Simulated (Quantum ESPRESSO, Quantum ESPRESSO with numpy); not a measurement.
# CdF2: band edges, effective masses and transport, part 6 of 6

Aim: where do the bands of CdF2 have their extrema, how heavy are electrons and holes, and what Seebeck coefficient follows?

Quantum ESPRESSO 7.5; DFT LDA, scalar-relativistic, plane waves, GBRV ultrasoft pseudopotentials.

So far. Step 4 (Ground state): At this level the gap is 2.93 eV on the k-mesh of the self-consistent run, which can miss the band edges. Step 6 (Bands along a path): On this path the gap is indirect, 2.91 eV, with the valence top at W and the conduction bottom at Γ. The least direct gap is 3.30 eV. The relaxed cell has a = 5.307 Å (conventional setting).

## Step 9: Effective masses

The curvature is taken from levels at small steps around each extremum, in 13 directions and at two step lengths.

Input file bands.in:

```
&control
  verbosity = 'high'
   calculation = 'bands'
   prefix = 'x'
   outdir = './tmp'
   pseudo_dir = './pseudo'
/
&system
  nbnd = 22
   ibrav = 0
   nat = 3
   ntyp = 2
   ecutwfc = 45.0
   ecutrho = 270.0
   occupations = 'fixed'
/
&electrons
  diago_full_acc = .true.
  diago_thr_init = 1.0d-9
   conv_thr = 1.0d-12
   mixing_beta = 0.7
   electron_maxstep = 100
/
ATOMIC_SPECIES
 Cd    112.4140  Cd.upf
 F      18.9984  F.upf
CELL_PARAMETERS angstrom
     0.000000000    2.653749197    2.653749197
     2.653749197    0.000000000    2.653749197
     2.653749197    2.653749197    0.000000000
ATOMIC_POSITIONS crystal
 Cd     0.000000000   0.000000000   0.000000000
 F      0.250000000   0.250000000   0.250000000
 F      0.750000000   0.750000000   0.750000000
K_POINTS crystal
 159
   0.000000000  0.000000000  0.000000000 1
   0.000000000  0.003378858  0.003378858 1
   0.003378858  0.000000000  0.003378858 1
   0.003378858  0.003378858  0.000000000 1
   0.002389214  0.002389214  0.004778427 1
  -0.002389214  0.002389214  0.000000000 1
   0.002389214  0.004778427  0.002389214 1
  -0.002389214  0.000000000  0.002389214 1
      [... 151 more points cut here ...]
```

Run with:

```sh
$ OMP_NUM_THREADS=1 mpirun -n 4 pw.x -nk 4 -in bands.in > bands.out
```

The log of the run:

```text
[banner, memory and clock lines left out]
Program PWSCF v.7.5

     Atomic positions and unit cell read from directory:
     ./tmp/x.save/

     Message from routine setup:
     using ibrav=0 with symmetry is DISCOURAGED, use correct ibrav instead

     G-vector sticks info

     bravais-lattice index     =            0
     lattice parameter (alat)  =       7.0921  a.u.
     unit-cell volume          =     252.2355 (a.u.)^3
     number of atoms/cell      =            3
     number of atomic types    =            2
     number of electrons       =        26.00
     number of Kohn-Sham states=           22
     kinetic-energy cutoff     =      45.0000  Ry
     charge density cutoff     =     270.0000  Ry
     Exchange-correlation=  SLA  PZ   NOGX NOGC
                           (   1   1   0   0   0   0   0)

     celldm(1)=   7.092082  celldm(2)=   0.000000  celldm(3)=   0.000000
     celldm(4)=   0.000000  celldm(5)=   0.000000  celldm(6)=   0.000000

     crystal axes: (cart. coord. in units of alat)
               a(1) = (   0.000000   0.707107   0.707107 )
               a(2) = (   0.707107   0.000000   0.707107 )
               a(3) = (   0.707107   0.707107   0.000000 )

     reciprocal axes: (cart. coord. in units 2 pi/alat)
               b(1) = ( -0.707107  0.707107  0.707107 )
               b(2) = (  0.707107 -0.707107  0.707107 )
               b(3) = (  0.707107  0.707107 -0.707107 )

     PseudoPot. # 1 for Cd read from file:
     ./pseudo/Cd.upf
     Pseudo is Ultrasoft + core correction, Zval = 12.0
     Using radial grid of  889 points,  6 beta functions with:
                l(1) =   0
                l(2) =   0
                l(3) =   1
                l(4) =   1
                l(5) =   2
                l(6) =   2
     Q(r) pseudized with  6 coefficients,  rinner =    1.000   1.000   1.000
                                                       1.000   1.000

     PseudoPot. # 2 for F  read from file:
     ./pseudo/F.upf
     Pseudo is Ultrasoft, Zval =  7.0
     Using radial grid of  799 points,  4 beta functions with:
                l(1) =   0
                l(2) =   0
                l(3) =   1
                l(4) =   1
     Q(r) pseudized with  8 coefficients,  rinner =    0.950   0.950   0.950

     atomic species   valence    mass     pseudopotential
     Cd               12.00   112.41400     Cd( 1.00)
     F                 7.00    18.99840     F ( 1.00)

     48 Sym. Ops., with inversion, found

   Cartesian axes

     site n.     atom                  positions (alat units)
         1        Cd     tau(   1) = (   0.0000000   0.0000000   0.0000000  )
         2        F      tau(   2) = (   0.3535534   0.3535534   0.3535534  )
         3        F      tau(   3) = (   1.0606602   1.0606602   1.0606602  )

   Crystallographic axes

     site n.     atom                  positions (cryst. coord.)
         1        Cd     tau(   1) = (  0.0000000  0.0000000  0.0000000  )
         2        F      tau(   2) = (  0.2500000  0.2500000  0.2500000  )
         3        F      tau(   3) = (  0.7500000  0.7500000  0.7500000  )

     number of k points=   159
                       cart. coord. in units 2pi/alat
        k(    1) = (   0.0000000   0.0000000   0.0000000), wk =   0.0125786
        k(    2) = (   0.0047784  -0.0000000   0.0000000), wk =   0.0125786
        k(    3) = (  -0.0000000   0.0047784   0.0000000), wk =   0.0125786
        k(    4) = (   0.0000000  -0.0000000   0.0047784), wk =   0.0125786
        k(    5) = (   0.0033789   0.0033789   0.0000000), wk =   0.0125786
        k(    6) = (   0.0033789  -0.0033789   0.0000000), wk =   0.0125786
        [...]

                       cryst. coord.
        k(    1) = (   0.0000000   0.0000000   0.0000000), wk =   0.0125786
        k(    2) = (   0.0000000   0.0033789   0.0033789), wk =   0.0125786
        k(    3) = (   0.0033789   0.0000000   0.0033789), wk =   0.0125786
        k(    4) = (   0.0033789   0.0033789   0.0000000), wk =   0.0125786
        k(    5) = (   0.0023892   0.0023892   0.0047784), wk =   0.0125786
        k(    6) = (  -0.0023892   0.0023892   0.0000000), wk =   0.0125786
        [...]

     Dense  grid:    18883 G-vectors     FFT dimensions: (  40,  40,  40)

     Smooth grid:    10177 G-vectors     FFT dimensions: (  32,  32,  32)

     Dynamical RAM for                 wfc:       0.43 MB

     Dynamical RAM for     wfc (w. buffer):       0.43 MB

     Dynamical RAM for           str. fact:       0.58 MB

     Dynamical RAM for           local pot:       0.00 MB

     Dynamical RAM for          nlocal pot:       0.67 MB

     Dynamical RAM for                qrad:       2.64 MB

     Dynamical RAM for          rho,v,vnew:       2.33 MB

     Dynamical RAM for           G-vectors:       1.16 MB

     Dynamical RAM for          h,s,v(r/c):       0.09 MB

     Dynamical RAM for          <psi|beta>:       0.01 MB

     Dynamical RAM for                 psi:       0.86 MB

     Dynamical RAM for                hpsi:       0.86 MB

     Dynamical RAM for                spsi:       0.86 MB

     Dynamical RAM for      wfcinit/wfcrot:       0.87 MB

     Dynamical RAM for           addusdens:      13.76 MB

     The potential is recalculated from file :
     ./tmp/x.save/charge-density

     negative rho (up, down):  2.076E-02 0.000E+00
     Starting wfcs are   17 randomized atomic wfcs +    5 random wfcs

     Band Structure Calculation
     Davidson diagonalization with overlap

     Computing kpt #:     1  of    40 on this pool

     Computing kpt #:     2  of    40 on this pool

     Computing kpt #:     3  of    40 on this pool

     Computing kpt #:     4  of    40 on this pool

     Computing kpt #:     5  of    40 on this pool

     Computing kpt #:     6  of    40 on this pool

     Computing kpt #:     7  of    40 on this pool

     Computing kpt #:     8  of    40 on this pool

     Computing kpt #:     9  of    40 on this pool

     Computing kpt #:    10  of    40 on this pool

     Computing kpt #:    11  of    40 on this pool

     Computing kpt #:    12  of    40 on this pool

     Computing kpt #:    13  of    40 on this pool

     Computing kpt #:    14  of    40 on this pool

     Computing kpt #:    15  of    40 on this pool

     Computing kpt #:    16  of    40 on this pool

[...]
Computing kpt #:    33  of    40 on this pool

     Computing kpt #:    34  of    40 on this pool
     c_bands:  2 eigenvalues not converged

     Computing kpt #:    35  of    40 on this pool
     c_bands:  1 eigenvalues not converged

     Computing kpt #:    36  of    40 on this pool

     Computing kpt #:    37  of    40 on this pool

     Computing kpt #:    38  of    40 on this pool

     Computing kpt #:    39  of    40 on this pool

     Computing kpt #:    40  of    40 on this pool

     ethr =  1.00E-09,  avg # of iterations = 54.6

     End of band structure calculation

          k = 0.0000 0.0000 0.0000 (  1243 PWs)   bands (ev):

   -15.7672 -14.4531  -0.7940  -0.7940  -0.7940   0.7128   0.7128   3.8320
     3.8320   3.8320   4.6028   4.6028   4.6028   7.9056  17.4604  17.4604
    17.4604  22.4668  24.9564  24.9564  28.7026  28.7026

          k = 0.0048-0.0000 0.0000 (  1243 PWs)   bands (ev):

   -15.7671 -14.4532  -0.7939  -0.7939  -0.7938   0.7127   0.7128   3.8314
     3.8318   3.8318   4.6028   4.6028   4.6028   7.9063  17.4595  17.4606
    17.4606  22.4681  24.9553  24.9565  28.7021  28.7028

          k =-0.0000 0.0048 0.0000 (  1243 PWs)   bands (ev):

   -15.7671 -14.4532  -0.7939  -0.7939  -0.7938   0.7127   0.7128   3.8314
     3.8318   3.8318   4.6028   4.6028   4.6028   7.9063  17.4595  17.4606
    17.4606  22.4681  24.9553  24.9565  28.7021  28.7028

          k = 0.0000-0.0000 0.0048 (  1243 PWs)   bands (ev):

   -15.7671 -14.4532  -0.7939  -0.7939  -0.7938   0.7127   0.7128   3.8314
     3.8318   3.8318   4.6028   4.6028   4.6028   7.9063  17.4595  17.4606
    17.4606  22.4681  24.9553  24.9565  28.7021  28.7028

     [... levels at further points cut ...]
          k = 0.0103-0.0103-0.0103 (  1249 PWs)   bands (ev):

   -15.7663 -14.4539  -0.7930  -0.7930  -0.7913   0.7124   0.7124   3.8231
     3.8308   3.8308   4.6017   4.6026   4.6026   7.9150  17.4476  17.4640
    17.4640  22.4854  24.9492  24.9492  28.7007  28.7019

     XML data file, pseudopotentials, collected wavefunctions
```

Run time: 13 s. Hardware: 4 MPI ranks of Arm Neoverse V2, shared host; peak memory 0.09 GiB.

This step gave:

- gap: 2.913 eV
- least direct gap at the extrema: 3.303 eV

Principal masses from central differences at 0.008 and 0.03 1/Å; none where several bands meet, where no mass tensor could be fitted or where the gap at the point is too small for a parabola; 0.04 and 0.08 1/Å away from Γ, extrapolated to zero step, since the plane-wave count jumps with k. Band extrema:

| band | point | k1 | k2 | k3 | valleys in the zone | degeneracy | E - E_VBM (eV) | direct gap there (eV) | m1 (m_e) | m2 (m_e) | m3 (m_e) | DOS mass of one valley (m_e) | conductivity mass (m_e) | non-parabolicity (1/eV) |
| --- | --- | --- | --- | --- | --- | --- | --- | --- | --- | --- | --- | --- | --- | --- |
| conduction | Γ | 0 | 0 | 0 | 1 | 1 | 2.913 | 3.303 | 0.366 | 0.366 | 0.366 | 0.366 | 0.366 | - |
| valence | W | 0.25 | -0.5 | -0.25 | 6 | 1 | 0 | 8.149 | 2.18 | 2.18 | 6.41 | 3.13 | 2.8 | - |
| valence | Γ | 0 | 0 | 0 | 1 | 3 | -0.3903 | 3.303 | - | - | - | - | - | - |

Cartesian directions of the cell. Directional masses, by row:

| band | point | branch from the edge | offset from the edge (eV) | m along 100 (m_e) | m along 010 (m_e) | m along 001 (m_e) | m along 110 (m_e) | m along 101 (m_e) | m along 011 (m_e) | m along 111 (m_e) |
| --- | --- | --- | --- | --- | --- | --- | --- | --- | --- | --- |
| conduction | Γ | 1 | 0 | 0.366 | 0.366 | 0.366 | 0.366 | 0.366 | 0.366 | 0.366 |
| valence | W | 1 | 0 | 2.19 | 6.41 | 2.19 | 3.26 | 2.18 | 3.26 | 2.8 |
| valence | Γ | 1 | 0 | 14.3 | 14.3 | 14.3 | - | - | - | 14.1 |
| valence | Γ | 2 | 0 | 5.06 | 5.06 | 5.06 | 4.86 | 4.86 | 4.86 | 14.1 |
| valence | Γ | 3 | 0 | 5.06 | 5.06 | 5.06 | 3.87 | 3.87 | 3.87 | 3.01 |

The band alignment (eV, zero at the valence-band maximum):

|  | energy (eV) |
| --- | --- |
| conduction Γ | 2.91 |
| valence W | 0.00 |
| valence Γ | -0.39 |
| valence Γ | -0.39 |
| valence Γ | -0.39 |

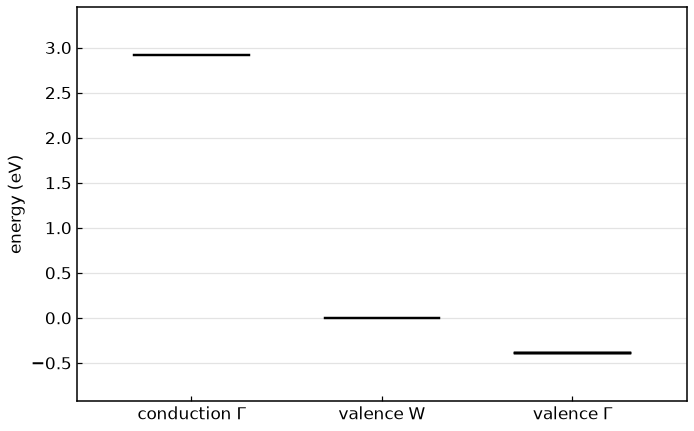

Band alignment.

The refined gap is 2.913 eV, 22 meV under the value on the ground-state mesh, which misses an extremum.

## Step 10: Transport from the interpolated bands

Boltzmann transport with one relaxation time: doping only moves the chemical potential, and τ drops out of the Seebeck and Hall coefficients.

This step: DFT LDA, scalar-relativistic, plane waves, GBRV ultrasoft pseudopotentials (Quantum ESPRESSO with numpy post-processing).

Numbers from this step:

```
hole density-of-states mass at 300 K     : 11.2 m_e, all valleys
electron density-of-states mass at 300 K : 0.368 m_e, all valleys; rough where light
gap used                                 : 2.913 eV
```

Rigid bands, constant relaxation time; rows that the mesh does not resolve are left out; x, y and z agree. Transport, by row, the first 40 of 47 rows:

| T (K) | doping (cm^-3, + holes) | mu - E_VBM (eV) | S x (uV/K) | sigma/tau x (1/(Ω m s)) | kappa_e/tau x (W/(m K s)) | S² sigma/tau x (W/(m K² s)) | R_H, B along z (cm³/C) | Lorenz number (1e-8 V²/K²) | conductivity mass (m_e) | minority/majority carriers | mean S with tau ~ 1/DOS (uV/K) |
| --- | --- | --- | --- | --- | --- | --- | --- | --- | --- | --- | --- |
| 300 | -1.00e21 | 3.761 | -12.9 | 5.70e19 | 4.18e14 | 9.54e9 | -0.00624 | 2.44 | 0.494 | 6.10e-64 | -4.5 |
| 300 | -3.00e20 | 3.323 | -26.2 | 1.98e19 | 1.43e14 | 1.36e10 | -0.0208 | 2.41 | 0.427 | 4.70e-56 | -12.7 |
| 300 | -1.00e20 | 3.116 | -52.1 | 7.08e18 | 4.94e13 | 1.92e10 | -0.0625 | 2.33 | 0.398 | 4.30e-52 | -28.9 |
| 300 | -3.00e19 | 3 | -105.7 | 2.20e18 | 1.41e13 | 2.46e10 | -0.208 | 2.13 | 0.383 | 1.30e-49 | -72.7 |
| 300 | -1.00e19 | 2.943 | -178.7 | 7.48e17 | 4.41e12 | 2.39e10 | -0.622 | 1.96 | 0.377 | 3.40e-48 | -132.6 |
| 300 | -3.00e18 | 2.901 | -273.8 | 2.26e17 | 1.27e12 | 1.69e10 | -2.07 | 1.88 | 0.374 | 5.80e-47 | -220.7 |
| 300 | -1.00e18 | 2.87 | -365.9 | 7.54e16 | 4.18e11 | 1.01e10 | -6.21 | 1.85 | 0.374 | 5.90e-46 | -310.6 |
| 300 | -1.00e17 | 2.809 | -563.1 | 7.54e15 | 4.16e10 | 2.39e9 | -62.2 | 1.84 | 0.374 | 6.20e-44 | -506.9 |
| 300 | 1.00e17 | 0.2366 | 1000 | 9.03e14 | 4.51e9 | 9.04e8 | 54 | 1.66 | 3.12 | 6.20e-44 | 945.1 |
| 300 | 1.00e18 | 0.1771 | 801.8 | 9.03e15 | 4.51e10 | 5.81e9 | 5.4 | 1.66 | 3.12 | 6.20e-46 | 746.7 |
| 300 | 3.00e18 | 0.1487 | 707.2 | 2.71e16 | 1.35e11 | 1.36e10 | 1.8 | 1.66 | 3.12 | 6.90e-47 | 652.1 |
| 300 | 1.00e19 | 0.1175 | 603.5 | 9.03e16 | 4.51e11 | 3.29e10 | 0.54 | 1.66 | 3.12 | 6.20e-48 | 548.4 |
| 300 | 3.00e19 | 0.0889 | 509 | 2.71e17 | 1.35e12 | 7.01e10 | 0.18 | 1.66 | 3.12 | 6.80e-49 | 454 |
| 300 | 1.00e20 | 0.0571 | 405.8 | 9.01e17 | 4.51e12 | 1.48e11 | 0.054 | 1.67 | 3.13 | 6.00e-50 | 351.2 |
| 300 | 3.00e20 | 0.0269 | 312.9 | 2.69e18 | 1.35e13 | 2.63e11 | 0.018 | 1.68 | 3.14 | 6.20e-51 | 259.1 |
| 300 | 1.00e21 | -0.0102 | 214.7 | 8.79e18 | 4.48e13 | 4.05e11 | 0.00536 | 1.7 | 3.21 | 4.40e-52 | 163.9 |
| 600 | -1.00e21 | 3.758 | -25.2 | 5.69e19 | 8.24e14 | 3.62e10 | -0.00624 | 2.41 | 0.495 | 8.00e-32 | -10.7 |
| 600 | -3.00e20 | 3.318 | -51.7 | 1.96e19 | 2.74e14 | 5.25e10 | -0.0208 | 2.32 | 0.43 | 1.30e-27 | -28.6 |
| 600 | -1.00e20 | 3.105 | -98.4 | 6.99e18 | 9.02e13 | 6.77e10 | -0.0625 | 2.15 | 0.403 | 2.50e-25 | -62.8 |
| 600 | -3.00e19 | 2.976 | -175.9 | 2.16e18 | 2.56e13 | 6.70e10 | -0.208 | 1.97 | 0.391 | 1.00e-23 | -130.8 |
| 600 | -1.00e19 | 2.898 | -261.5 | 7.29e17 | 8.27e12 | 4.99e10 | -0.624 | 1.89 | 0.386 | 1.30e-22 | -211 |
| 600 | -3.00e18 | 2.828 | -361.8 | 2.20e17 | 2.45e12 | 2.88e10 | -2.08 | 1.86 | 0.385 | 1.70e-21 | -308.9 |
| 600 | -1.00e18 | 2.769 | -455.5 | 7.33e16 | 8.12e11 | 1.52e10 | -6.24 | 1.84 | 0.384 | 1.60e-20 | -401.8 |
| 600 | -1.00e17 | 2.649 | -653.5 | 7.34e15 | 8.10e10 | 3.13e9 | -62.4 | 1.84 | 0.384 | 1.70e-18 | -599.4 |
| 600 | 1.00e17 | 0.5324 | 1076 | 7.28e14 | 5.56e9 | 8.43e8 | 61.7 | 1.27 | 3.87 | 1.70e-18 | 1031 |
| 600 | 1.00e18 | 0.4134 | 878 | 7.28e15 | 5.56e10 | 5.61e9 | 6.17 | 1.27 | 3.87 | 1.70e-20 | 832.4 |
| 600 | 3.00e18 | 0.3566 | 783.3 | 2.18e16 | 1.67e11 | 1.34e10 | 2.06 | 1.27 | 3.87 | 1.80e-21 | 737.7 |
| 600 | 1.00e19 | 0.2943 | 679.6 | 7.27e16 | 5.56e11 | 3.36e10 | 0.617 | 1.27 | 3.87 | 1.70e-22 | 634 |
| 600 | 3.00e19 | 0.2374 | 585 | 2.18e17 | 1.67e12 | 7.46e10 | 0.206 | 1.27 | 3.88 | 1.80e-23 | 539.4 |
| 600 | 1.00e20 | 0.1747 | 481.3 | 7.26e17 | 5.55e12 | 1.68e11 | 0.0618 | 1.28 | 3.88 | 1.60e-24 | 435.9 |
| 600 | 3.00e20 | 0.1168 | 387 | 2.17e18 | 1.66e13 | 3.24e11 | 0.0207 | 1.28 | 3.9 | 1.80e-25 | 342 |
| 600 | 1.00e21 | 0.0508 | 284.5 | 7.09e18 | 5.51e13 | 5.74e11 | 0.00626 | 1.3 | 3.98 | 1.50e-26 | 240.8 |
| 900 | -3.00e20 | 3.308 | -76 | 1.95e19 | 3.90e14 | 1.12e11 | -0.0208 | 2.22 | 0.434 | 5.80e-18 | -44.3 |
| 900 | -1.00e20 | 3.086 | -136.2 | 6.88e18 | 1.26e14 | 1.28e11 | -0.0625 | 2.04 | 0.409 | 3.00e-16 | -93.7 |
| 900 | -3.00e19 | 2.937 | -223.7 | 2.12e18 | 3.65e13 | 1.06e11 | -0.208 | 1.91 | 0.399 | 6.90e-15 | -174 |
| 900 | -1.00e19 | 2.835 | -313.1 | 7.12e17 | 1.19e13 | 6.98e10 | -0.625 | 1.86 | 0.396 | 7.80e-14 | -260.5 |
| 900 | -3.00e18 | 2.735 | -414.9 | 2.14e17 | 3.56e12 | 3.69e10 | -2.08 | 1.85 | 0.394 | 9.30e-13 | -361.1 |
| 900 | -1.00e18 | 2.648 | -509.1 | 7.15e16 | 1.18e12 | 1.85e10 | -6.25 | 1.84 | 0.394 | 8.60e-12 | -454.8 |
| 900 | -1.00e17 | 2.469 | -707.2 | 7.15e15 | 1.18e11 | 3.58e9 | -62.5 | 1.84 | 0.394 | 8.70e-10 | -652.8 |
| 900 | 1.00e17 | 0.8507 | 1118 | 5.81e14 | 6.26e9 | 7.26e8 | 74.4 | 1.2 | 4.85 | 8.70e-10 | - |

Mean of the diagonal. Seebeck coefficient against p-type doping:

| p-type doping (cm^-3) | 300 K (μV/K) | 600 K (μV/K) | 900 K (μV/K) |
| --- | --- | --- | --- |
| 1.0e17 | 1000 | 1076 | 1118 |
| 1.0e18 | 802 | 878 | 920 |
| 3.0e18 | 707 | 783 | 825 |
| 1.0e19 | 604 | 680 | 722 |
| 3.0e19 | 509 | 585 | 627 |
| 1.0e20 | 406 | 481 | 523 |
| 3.0e20 | 313 | 387 | 429 |
| 1.0e21 | 215 | 284 | 326 |

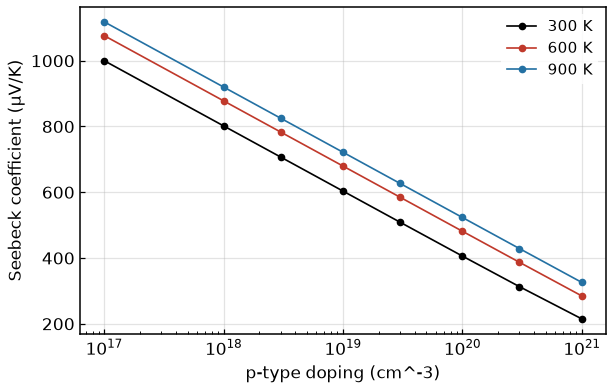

Seebeck coefficient against p-type doping.

The density of states has structure finer than the step of the table below, so its rows give means over 0.5 eV, whole bins alone (the curve runs from -1.5 to 4.4 eV). Peaks (eV: height): -0.44: 14.7, -0.40: 13.6.

Table of density of states by energy, zero at the valence-band maximum; means over each step:

| energy (eV) | density of states (states/eV/cell) |
| --- | --- |
| -1.0 | 1.34 |
| -0.5 | 6.95 |
| 0.0 | 1.96 |
| 0.5 | 0 |
| 1.0 | 0 |
| 1.5 | 0 |
| 2.0 | 0 |
| 2.5 | 0 |
| 3.0 | 0.0162 |
| 3.5 | 0.0565 |
| 4.0 | 0.0949 |

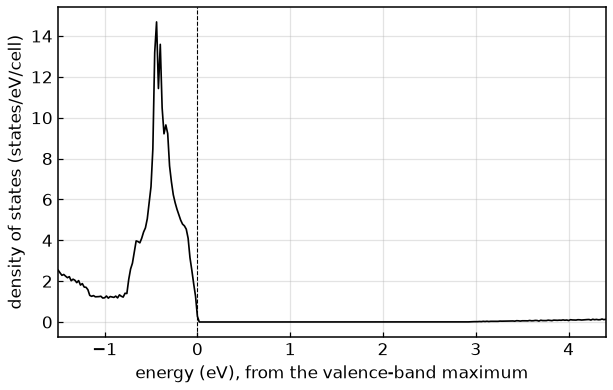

Density of states against energy.

Settings: bands on 18×18×18 points, 1247 star functions (5 a point), sums on 108×108×108; no shift of the gap.

The thermal density-of-states mass of electrons, 0.37 mₑ, agrees with 0.37 mₑ from the curvature and the valley count.

## Step 11: Results

```json
{
  "gap": "2.913 eV, indirect",
  "valence-band maximum": "W",
  "conduction-band minimum": "Γ",
  "electron masses (mₑ)": "0.366, 0.366, 0.366",
  "hole masses (mₑ)": "2.18, 2.18, 6.41",
  "hole valleys": "6",
  "Seebeck coefficient at 300 K, n-type 1e19 cm⁻³ (x, y, z)": "-179, -179, -179 µV/K",
  "Seebeck coefficient at 300 K, p-type 1e19 cm⁻³ (x, y, z)": "604, 604, 604 µV/K"
}
```

What this shows: CdF2 has an indirect gap of 2.91 eV at this level, from W to Γ, with conductivity masses of 0.37 mₑ (from the curvature) for electrons and 2.8 mₑ for holes. The conduction valley is nearly isotropic. At 1e20 cm⁻³ and 300 K the power factor over τ is larger for holes, by a factor of 7.7; equal relaxation times are assumed, which favours heavy bands. Between 1e17 and 1e18 cm⁻³ the Seebeck coefficient of holes falls by 198 µV/K, the (k/e) ln 10 = 198 µV/K a decade of a non-degenerate gas. Semilocal functionals usually give gaps that are too small, and light masses that are too light along with them. Spin–orbit coupling is left out, which can shift and split bands of the heavier elements.

[Launcher and loader lines and one remark on files are left out of these logs.]

[Logs are printed without paths, hosts, clocks, repeated set-up lines and the standing remarks that a program may print on its own settings, such as how far it seeks lower states.]

[Hosts, paths, dates, database ids (printed as entryN), source tags and the programs' standing remarks are cut or masked in the printed files.]
